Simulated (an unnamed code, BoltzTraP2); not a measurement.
# Carriers in BAs

Wanted: the gap, valleys, effective masses and constant-relaxation-time transport of BAs.

Calculated with the unnamed code; DFT PBE, scalar-relativistic, plane waves, PAW.

**What experiment says.**

For BAs, zinc blende (CVT-grown single crystal, 100 K), “Thermal expansion coefficients of high thermal conducting BAs and BP materials” (2019, arxiv:1906.04101) gives, by single-crystal XRD (Mo K-alpha): lattice constant a (cubic a at 100 K) 4.7741 ± 0.0015 Å.

“Optical properties of cubic boron arsenide” (2019, arxiv:1911.04914) reports for BAs, zinc blende, by spectroscopic ellipsometry (CVT-grown opaque bulk crystals, 300 K): band gap (direct gap from square of absorption coefficient, average of two …) about 4.12 eV [Extrapolated from square of absorption coefficient from ellipsometry; average of two …].

## Step 1: Starting point

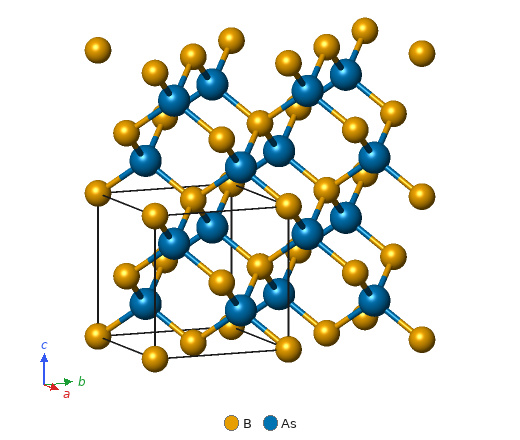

The cell as given, slightly off an axis (boron orange, arsenic blue). 1×2×2 cells are drawn. This picture shows the conventional cell, with its axes. Bonds to atoms that aren't drawn are left out. Some periodic images of atoms are drawn too.

## Step 2: A first look on a coarse mesh

A coarse mesh with broad smearing shows cheaply whether there is a gap and how far the cell is from rest. The later settings follow from it.

input.yaml

```yaml
crystal:
  lattice:
    - [0.0, 2.3885, 2.3885]
    - [2.3885, 0.0, 2.3885]
    - [2.3885, 2.3885, 0.0]
  atoms:
    - { symbol: B, position: [0.0, 0.0, 0.0] }
    - { symbol: As, position: [0.75, 0.75, 0.75] }
kpoints:
  mp_grid: { grid: [6, 6, 6] }
hamiltonian:
  xc: pbe
scf:
  occupations: { method: gaussian, width: 0.1 }
output:
  forces: true
  stress: true
  eigenvalues: true
```

Command:

```console
dft run input.yaml --threads 2 --pin off --max-ram 5120MiB --backend cpu --events-out ev --progress --plain --runs-dir out
```

Numbers of over 12 decimals in the logs are rounded to 6 here.

The program printed:

```text
Engine: dft, x86_64-unknown-linux-gnu
Pseudopotentials: kind: paw
Pseudopotential: B, paw, valence charge 3, recommended cutoff 420 eV (normal), B.paw
Pseudopotential: As, paw, valence charge 15, recommended cutoff 420 eV (normal), As.paw
Functional definition: PBE
  parameter kappa = 0.804
  parameter beta = 0.066725
  exchange = pbe_x(kappa = kappa, mu = beta*pi^2/3)
  correlation = pbe_c(beta = beta)
Crystal: 2 atoms, lattice volume = 27.252 Å³
Basis set: ecut = 420 eV, 531 PW (Γ), exchange–correlation on 48×48×48 points (8 copies of the dense FFT grid, shifted against one another)
Bands: 13, of which v1, the nominal top of the filled ones, is band 9 counted from 1 (8 counted from 0)
Symmetry: 24 space group operations
Space group: F-43m (ITA 216), of the structure as read, at distance tolerance 3.0e-5 Å
k-points: 16 of 216 (time reversal used)
Non-local potential: B, projectors of the file, l = 0: 2, l = 1: 2, l = 2: 1
Non-local potential: As, projectors of the file, l = 0: 2, l = 1: 2, l = 2: 3, l = 3: 1
PAW form: soft (Blöchl's): semilocal exchange-correlation on the pseudo side does not see the compensation charge
PAW one-centre angular grid: B, 110 points (default); XC on 64 Gauss nodes
PAW one-centre angular grid: As, 590 points (default); XC on 64 Gauss nodes
Initial density: superposition of atomic densities (neutral atoms: chi_scale 0, normalization atom), corrected by the library's trained network
Initial wavefunctions: pseudopotential atomic-orbital guess
Functional: x = pbe(κ = 0.804, μ = 0.219515), c = pbe(β = 0.066725)
SCF iter   1: F=—  HF=-5012.081530 eV  |F-HF|=—  |Δ(HF+E_count)|=         —  Δρ=8.65e-4  dr2=1.40e-4  ethr=1.77e-3  ⟨swp⟩=5.1  Hψ=1180  notcnv=0
preconditioner: auto → none  [insulator: Δε(μ)=1.284 eV  Ē_g=12.417 eV  σ=0.100 eV  W_gap=1.00  n_scr=8 (ndim 8)  ℏωp=20.1 eV  f_vac=0.001  D(μ)=0.00/eV (n_scr^D=0)  ε∞_Penn≈3.6]
SCF iter   2: F=—  HF=-5012.081536 eV  |F-HF|=—  |Δ(HF+E_count)|=   5.86e-6  Δρ=4.67e-4  dr2=3.64e-5  ethr=7.77e-7  ⟨swp⟩=2.4  Hψ=478  notcnv=0
SCF iter   3: F=—  HF=-5012.081573 eV  |F-HF|=—  |Δ(HF+E_count)|=   3.71e-5  Δρ=2.10e-4  dr2=6.76e-6  ethr=2.02e-7  ⟨swp⟩=2.0  Hψ=350  notcnv=0
SCF iter   4: F=—  HF=-5012.081585 eV  |F-HF|=—  |Δ(HF+E_count)|=   1.26e-5  Δρ=3.86e-5  dr2=4.08e-7  ethr=3.76e-8  ⟨swp⟩=2.0  Hψ=271  notcnv=0
iter 5 did not close the SCF: its close was put off for the readings that it lacked (scf_convergence_deferred on its scf_iter line)
SCF iter   5: F=-5012.081585 eV  HF=-5012.081585 eV  |F-HF|=1.60e-8  |Δ(HF+E_count)|=   1.71e-8  Δρ=8.27e-6  dr2=1.41e-8  ethr=2.27e-9  ⟨swp⟩=2.0  Hψ=352  notcnv=0
SCF iter   6: F=-5012.081585 eV  HF=-5012.081585 eV  |F-HF|=1.74e-9  |Δ(HF+E_count)|=   2.16e-8  Δρ=3.08e-6  dr2=2.91e-9  ethr=7.84e-11  ⟨swp⟩=2.0  Hψ=657  notcnv=0
SCF 1 converged in 6 iterations: F = -5012.081585 eV  dr2 = 2.91e-9
  greatest PAW one-centre occupation: 0.999 electrons in one spin orbital (limit 2), on the As atom at site 1 (counted from 0), in its partial waves of l = 2
SCF converged after 6 iterations
Free energy (F): -5012.081585 eV
Harris-Foulkes:  -5012.081585 eV  (|F-HF|=1.74e-9)
Internal energy: -5012.081585 eV  (E = F + TS)
E sigma→0 (E₀):  -5012.081585 eV
Fermi energy:    11.769444 eV
--- Per-component energies (eV) ---
  E_band       = -210.158266
  E_kinetic    = 152.187546
  E_local      = -1694.072838  (includes V_loc(G=0)·N_el)
  E_nonlocal   = -657.821164
  E_hartree    = 940.154488
  E_xc         = -111.434969
  E_vxc        = -117.669024  (∫ρ·V_xc dr)
  E_paw        = -1915.319658  (= ΣΔE_a)
  E_vpaw       = 226.906685  (= ΣTr[D̂ρ^β])
  E_aug_tail   = 0.000007  (compensation charges beyond the density's cutoff)
  E_ewald      = -1725.774997
  E_smearing   = -0.000000  (= −TS)
  E_closure    = 0.000000  (closes the sum)
  Σ components = -5012.081585   (vs F -5012.081585, Δ=0.00e0)
--- Forces (eV/Å), atoms counted from 1 ---
  atom   1  B     -0.00000000    -0.00000000    -0.00000000
  atom   2  As    -0.00000000     0.00000000    -0.00000000
  max |Σ_I F_I| component: 5.19e-16 eV/Å
--- Stress (GPa, compression-positive) ---
        2.807681       0.000000       0.000000
        0.000000       2.807681       0.000000
       -0.000000       0.000000       2.807681
  P = ⅓ Tr σ = 2.8077 GPa (28.077 kbar)
--- Band table (eV; the first three rows and the last of 16) ---
  k-point 0: bands = [... 5 lower, -4.2734, 11.1319, 11.1319, 11.1319, 14.4103, 14.4103, 14.4103, 15.8058]
  k-point 1: bands = [... 5 lower, -3.8203, 8.1749, 10.4507, 10.4507, 14.4318, 15.2984, 15.2984, 17.7796]
  k-point 2: bands = [... 5 lower, -2.5541, 4.3959, 9.6171, 9.6171, 13.9926, 15.9691, 15.9691, 19.8275]
  k-point 15: bands = [... 5 lower, 0.0262, 2.9360, 5.9840, 6.1810, 14.9163, 15.1259, 19.8006, 20.0341]
```

Elapsed: 0.22 s, on 2 threads of AMD EPYC 9R45, shared host; peak memory 0.34 GiB; 0.32 s of CPU time.

A gap read on the k-mesh alone can miss the band edges.

Numbers from this step:

| Property | Result |
| --- | --- |
| free energy | -5012.0816 eV |
| pressure | 2.808 GPa |
| energy per atom | -2506.0408 eV |
| volume per atom | 13.63 Å³ |
| VBM k | 0, 0, 0 |
| CBM k | 0, 0.3333, 0.3333 |
| gap on the ground-state mesh | 1.281 eV |
| direct gap on the ground-state mesh | 3.278 eV |

The cell starts compressed (2.8 GPa), and the mesh shows a gap of 1.28 eV.

## Step 3: Relaxing the structure

Gaps and masses hang on the geometry, which is therefore relaxed at this level first.

input.yaml, the sections that differ from step 2:

```yaml
kpoints:
  mp_grid: { grid: [10, 10, 10] }
scf:
  occupations: { method: gaussian, width: 0.02 }
relax:
  adjacent_minimum: "off"
  f_tol: 0.005
  max_steps: 80
  cell: { stress_tol: 0.05 }
# crystal, hamiltonian, output: as in step 2
```

The program printed:

```text
[...]
Crystal: 2 atoms, lattice volume = 27.252 Å³
Basis set: ecut = 420 eV, 531 PW (Γ), exchange–correlation on 48×48×48 points (8 copies of the dense FFT grid, shifted against one another)
Bands: 13, of which v1, the nominal top of the filled ones, is band 9 counted from 1 (8 counted from 0)
Symmetry: 24 space group operations
[...]
k-points: 47 of 1000 (time reversal used)
[...]
SCF iter   1: F=—  HF=-5012.100099 eV  |F-HF|=—  |Δ(HF+E_count)|=         —  Δρ=7.94e-4  dr2=9.93e-5  ethr=1.77e-3  ⟨swp⟩=6.0  Hψ=3364  notcnv=0
[...]
SCF iter   6: F=-5012.100282 eV  HF=-5012.100282 eV  |F-HF|=1.07e-8  |Δ(HF+E_count)|=   9.29e-9  Δρ=6.20e-6  dr2=7.64e-9  ethr=4.62e-10  ⟨swp⟩=2.4  Hψ=2014  notcnv=0
SCF 1 converged in 6 iterations: F = -5012.100282 eV  dr2 = 7.64e-9
[...]
relax step   1: F+E_penalty+E_count = -5012.10028247 eV  Δ(F+E_penalty+E_count) = +0.000e0 eV  max|allowed force component| = 2.766e-16 eV/Å  Δτ_max = 0.0000 Å  P = +2.769 GPa  Ω = 27.252 Å³  (6 SCF iters, dr2 threshold 1.00e-7 eV, accepted)
Crystal: 2 atoms, lattice volume = 27.650 Å³
Basis set: ecut = 420 eV, 537 PW (Γ), exchange–correlation on 48×48×48 points (8 copies of the dense FFT grid, shifted against one another)
[...]
iter 1 solved again at ethr=1.07e-5 eV; its pass at ethr=3.10e-3 eV (dr2=1.93e-3 eV) is discarded
[...]
SCF iter   5: F=-5012.104374 eV  HF=-5012.104374 eV  |F-HF|=5.67e-8  |Δ(HF+E_count)|=   1.92e-7  Δρ=1.71e-5  dr2=7.58e-8  ethr=1.11e-9  ⟨swp⟩=2.0  Hψ=2261  notcnv=0
SCF 2 converged in 5 iterations: F = -5012.104374 eV  dr2 = 7.58e-8
relax step   2: F+E_penalty+E_count = -5012.10437399 eV  Δ(F+E_penalty+E_count) = -4.092e-3 eV  max|allowed force component| = 7.055e-17 eV/Å  Δτ_max = 0.0000 Å  P = +0.750 GPa  Ω = 27.650 Å³  energy of the carried Pulay correction = -2.452e-4 eV  (5 SCF iters, dr2 threshold 2.00e-7 eV, accepted)
Crystal: 2 atoms, lattice volume = 27.801 Å³
[...]
SCF iter   5: F=-5012.104644 eV  HF=-5012.104644 eV  |F-HF|=9.73e-9  |Δ(HF+E_count)|=   3.72e-8  Δρ=7.29e-6  dr2=1.48e-8  ethr=1.11e-9  ⟨swp⟩=4.6  Hψ=2394  notcnv=0
SCF 3 converged in 5 iterations: F = -5012.104644 eV  dr2 = 1.48e-8
relax step   3: F+E_penalty+E_count = -5012.10464396 eV  Δ(F+E_penalty+E_count) = -2.700e-4 eV  max|allowed force component| = 1.073e-16 eV/Å  Δτ_max = 0.0000 Å  P = +0.023 GPa  Ω = 27.801 Å³  energy of the carried Pulay correction = -3.372e-4 eV  (5 SCF iters, dr2 threshold 2.00e-7 eV, accepted)
[...]
SCF iter   5: F=-5012.104996 eV  HF=-5012.104996 eV  |F-HF|=5.46e-12  |Δ(HF+E_count)|=  2.91e-10  Δρ=1.47e-7  dr2=3.63e-12  ethr=1.00e-12  ⟨swp⟩=5.2  Hψ=2260  notcnv=0
SCF 4 converged in 5 iterations: F = -5012.104996 eV  dr2 = 3.63e-12
relax step   4: F+E_penalty+E_count = -5012.10499585 eV  Δ(F+E_penalty+E_count) = -3.519e-4 eV  max|allowed force component| = 9.714e-17 eV/Å  Δτ_max = 0.0000 Å  P = +0.038 GPa  Ω = 27.801 Å³  stress off target by 3.84e-2 GPa  SCF on the basis re-selected at this cell (its energy is not comparable with the rows above)  (5 SCF iters)
basis re-selected at this cell: Δ(F+E_penalty+E_count) = -3.519e-4 eV, ΔP = +0.015 GPa vs the last step (what re-selecting the basis moved, of the pressure what is left beyond the Pulay correction that the steps carried, after the strain that the cell walked since its last selection, with what the two solves' SCF thresholds leave and, on support functions, any second-order correction that the steps lacked; it is no m [...]
SCF converged after 5 iterations
Free energy (F): -5012.104996 eV
[...]
Internal energy: -5012.104996 eV  (E = F + TS)
E sigma→0 (E₀):  -5012.104996 eV
Fermi energy:    11.412359 eV
[...]
--- Stress (GPa, compression-positive) ---
        0.038358       0.000000       0.000000
        0.000000       0.038358       0.000000
        0.000000       0.000000       0.038358
  P = ⅓ Tr σ = 0.0384 GPa (0.384 kbar)
--- Band table (eV; the first three rows and the last of 47) ---
  k-point 0: bands = [... 5 lower, -4.4128, 10.8104, 10.8104, 10.8104, 14.0667, 14.0667, 14.0667, 15.2325]
  k-point 1: bands = [... 5 lower, -4.2516, 9.4270, 10.5163, 10.5163, 14.1669, 14.4556, 14.4556, 16.1574]
  k-point 2: bands = [... 5 lower, -3.7764, 7.0962, 9.9536, 9.9536, 13.9196, 15.1634, 15.1634, 17.8301]
  k-point 46: bands = [... 5 lower, -0.1997, 2.7939, 5.5748, 5.8259, 15.3332, 15.6189, 18.5236, 18.6597]
--- Relaxed structure (3 steps of the walk, 3 accepted, 1 SCFs on fresh bases) ---
  F+E_penalty+E_count = -5012.10499585 eV   max|allowed force component| = 9.714e-17 eV/Å   (the final SCF, on the basis selected at the relaxed cell)
  cell:  # Å, volume = 27.8007 Å³
    - [0, 2.404411, 2.404411]
    - [2.404411, 0, 2.404411]
    - [2.404411, 2.404411, 0]
  atoms:
    - { symbol: B, position: [0, 0, 0] }
    - { symbol: As, position: [0.750000, 0.750000, 0.750000] }
```

Run time: 1.6 s. Hardware: 2 threads; peak memory 0.39 GiB; 2.8 s of CPU time.

The steps of the relaxation:

```csv
step,energy less that of the first step (eV),largest force component (eV/Å),pressure (GPa),volume (Å³)
1,0.0000,0.0000,2.77,27.25
2,-0.0041,0.0000,0.75,27.65
3,-0.0044,0.0000,0.02,27.80
4*,-0.0047,0.0000,0.04,27.80
```

Relaxation steps marked * repeat the geometry before them on a plane-wave basis chosen anew for their cell, so energy and pressure can jump there.

Forces are held to the 24 operations that the run works with; a distortion that breaks them can't arise in this run.

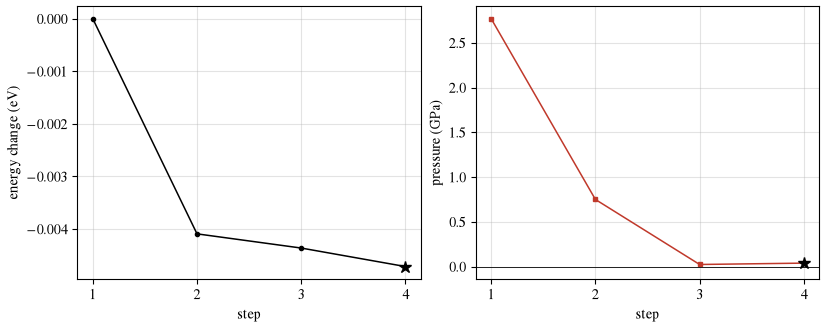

Energy and pressure along the relaxation. Stars mark steps on a basis chosen anew.

```csv
"conventional cell, symmetrised",before,after,change
a (Å),4.777,4.809,+0.7 %
b (Å),4.777,4.809,+0.7 %
c (Å),4.777,4.809,+0.7 %
volume (Å³/atom),13.63,13.90,+2.0 %
```

Final coordinates:

```xyz
2
Lattice="0.0000 2.4044 2.4044 2.4044 0.0000 2.4044 2.4044 2.4044 0.0000" Properties=species:S:1:pos:R:3 pbc="T T T"
B     0.0000    0.0000    0.0000
As    3.6066    3.6066    3.6066
```

This step gave:

| Quantity | Value |
| --- | --- |
| free energy | -5012.1050 eV |
| pressure | 0.03836 GPa |
| energy per atom | -2506.0525 eV |
| volume per atom | 13.90 Å³ |
| CBM k | 0, 0.4, 0.4 |
| gap on the ground-state mesh | 1.204 eV |
| direct gap on the ground-state mesh | 3.256 eV |

The relaxation ends with a pressure of 0.04 GPa.

## Step 4: Tight relaxation

The runs that follow take small differences, which need a base closer to rest than an ordinary relaxation gives.

input.yaml, the sections that differ from step 3:

```yaml
crystal:
  lattice:
    - [0.0, 2.4044111616, 2.4044111616]
    - [2.4044111616, 0.0, 2.4044111616]
    - [2.4044111616, 2.4044111616, 0.0]
  atoms:
    - { symbol: B, position: [0.0, 0.0, 0.0] }
    - { symbol: As, position: [0.75, 0.75, 0.75] }
scf:
  occupations: { method: fixed }
relax:
  adjacent_minimum: "off"
  f_tol: 0.001
  max_steps: 60
  cell: { stress_tol: 0.01 }
# kpoints, hamiltonian, output: as in step 3
```

The program printed:

```text
[...]
Crystal: 2 atoms, lattice volume = 27.801 Å³
Basis set: ecut = 420 eV, 537 PW (Γ), exchange–correlation on 48×48×48 points (8 copies of the dense FFT grid, shifted against one another)
Bands: 13, of which v1, the nominal top of the filled ones, is band 9 counted from 1 (8 counted from 0)
Symmetry: 24 space group operations
[...]
k-points: 47 of 1000 (time reversal used)
[...]
k-point 46: bands = [... 5 lower, -0.2033, 2.7907, 5.5719, 5.8230, 15.3284, 15.6135, 18.5174, 18.6538]
--- Relaxed structure (3 steps of the walk, 3 accepted, 2 SCFs on fresh bases) ---
[...]
cell:  # Å, volume = 27.8088 Å³
    - [0, 2.404644, 2.404644]
    - [2.404644, 0, 2.404644]
    - [2.404644, 2.404644, 0]
  atoms:
    - { symbol: B, position: [0, 0, 0] }
    - { symbol: As, position: [0.75, 0.75, 0.75] }
[key lines of the parts left out:]
SCF converged after 3 iterations
Free energy (F): -5012.104992 eV
Fermi energy:    10.805873 eV
P = ⅓ Tr σ = 0.0002 GPa (0.002 kbar)
```

It took 1.8 s on 2 threads; peak memory 0.38 GiB; 3.4 s of CPU time.

Little changed from the start: no atom moved by 0.005 Å and no cell edge by 0.1 %.

This step gave:

```
pressure : 1.63e-4 GPa
```

## Step 5: Band mesh and path

A mesh of 24×24×24 points at fixed density shows where the extrema lie and feeds the interpolation.

input.yaml

```yaml
crystal:
  lattice:
    - [0.0, 2.4046442926, 2.4046442926]
    - [2.4046442926, 0.0, 2.4046442926]
    - [2.4046442926, 2.4046442926, 0.0]
  atoms:
    - { symbol: B, position: [0.0, 0.0, 0.0] }
    - { symbol: As, position: [0.75, 0.75, 0.75] }
kpoints:
  mp_grid: { grid: [10, 10, 10] }
  band_path:
    path:
      - [[0.0, 0.0, 0.0], [-0.5, -0.5, 0.0], [-0.375, -0.375, 0.25]]
      - [[-0.375, 0.0, 0.375], [0.0, 0.0, 0.0], [0.0, 0.0, 0.5], [-0.5, -0.25, 0.25], [-0.5, -0.5, 0.0]]
    npoints: 8
hamiltonian:
  xc: pbe
scf:
  occupations: { method: gaussian, width: 0.01 }
  n_extra_bands: 8
output:
  eigenvalues: true
  boltztrap: { nscf_kmesh: [24, 24, 24] }
checkpoint:
  read: start.run
  write: ck
  compress: false
  write_wavefunctions: false
  write_every: 100000
```

The program printed:

```text
Warning: checkpoint.read: basis.xc_grid differs: saved 2, current 1 (points along each axis for each point of the dense box; where the key is left out runs that use forces, runs that use the stress, dielectric runs by a finite field, finite-displacement phonons, runs of phonons.displacement_patterns under a GGA or a meta-GGA, phonons by method: dfpt, dielectric runs by the response, runs on support functions, runs on [...]
[...]
Crystal: 2 atoms, lattice volume = 27.809 Å³
Basis set: ecut = 420 eV, 537 PW (Γ)
Bands: 17, of which v1, the nominal top of the filled ones, is band 9 counted from 1 (8 counted from 0)
Symmetry: 24 space group operations
[...]
k-points: 47 of 1000 (time reversal used)
[...]
SCF iter   6: F=-5012.104991 eV  HF=-5012.104991 eV  |F-HF|=0.00e0  |Δ(HF+E_count)|=    0.00e0  Δρ=1.20e-10  dr2=3.09e-18  ethr=1.00e-12  ⟨swp⟩=1.0  Hψ=1786  notcnv=0
SCF 1 converged in 6 iterations: F = -5012.104991 eV  dr2 = 3.09e-18
[...]
NSCF: frozen V_eff on 50 k-points
[...]
SCF converged after 6 iterations
Free energy (F): -5012.104991 eV
[...]
Internal energy: -5012.104991 eV  (E = F + TS)
E sigma→0 (E₀):  -5012.104991 eV
Fermi energy:    11.408025 eV
[...]
--- Band table (eV; the first three rows and the last of 47) ---
  k-point 0: bands = [... 5 lower, -4.4148, 10.8059, 10.8059, 10.8059, 14.0618, 14.0618, 14.0618, 15.2243, ... 4 higher]
  k-point 1: bands = [... 5 lower, -4.2536, 9.4226, 10.5118, 10.5118, 14.1613, 14.4506, 14.4506, 16.1499, ... 4 higher]
  k-point 2: bands = [... 5 lower, -3.7785, 7.0923, 9.9493, 9.9493, 13.9136, 15.1582, 15.1582, 17.8232, ... 4 higher]
  k-point 46: bands = [... 5 lower, -0.2033, 2.7907, 5.5719, 5.8230, 15.3284, 15.6135, 18.5174, 18.6538, ... 4 higher]
```

Elapsed: 2.2 s, on 2 threads; peak memory 0.4 GiB.

The electronic bands at the labelled points (eV, zero at the Fermi level of the run; v1 is the highest filled band, c1 the lowest empty one):

```csv
point,v3,v2,v1,c1,c2,c3,c4
Γ,-0.60,-0.60,-0.60,2.65,2.65,2.65,3.82
X,-9.01,-4.59,-4.59,0.86,0.86,10.60,10.60
U,-8.64,-6.41,-4.01,1.46,4.90,8.50,8.99
jump to K,-8.64,-6.41,-4.01,1.46,4.90,8.50,8.99
Γ,-0.60,-0.60,-0.60,2.65,2.65,2.65,3.82
L,-9.23,-2.39,-2.39,1.97,4.17,4.17,8.24
W,-8.56,-5.96,-5.67,4.66,5.23,6.17,6.32
X,-9.01,-4.59,-4.59,0.86,0.86,10.60,10.60
```

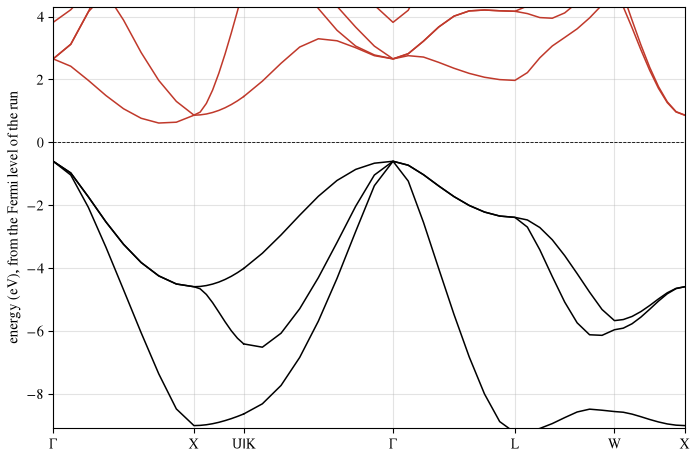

Electronic bands along the path; lines of filled and empty bands in two colours.

On this path the gap is indirect, 1.22 eV, with the valence top at Γ and the conduction bottom between Γ and X. The least direct gap is 3.26 eV.

(Continued in part 2 of 3.)

[Launcher and loader lines and one remark on files are left out of these logs.]

[Logs are printed without paths, hosts, clocks, repeated set-up lines and the standing remarks that a program may print on its own settings, such as how far it seeks lower states.]

[Hosts, paths, dates, database ids (printed as entryN), source tags and the programs' standing remarks are cut or masked in the printed files.]
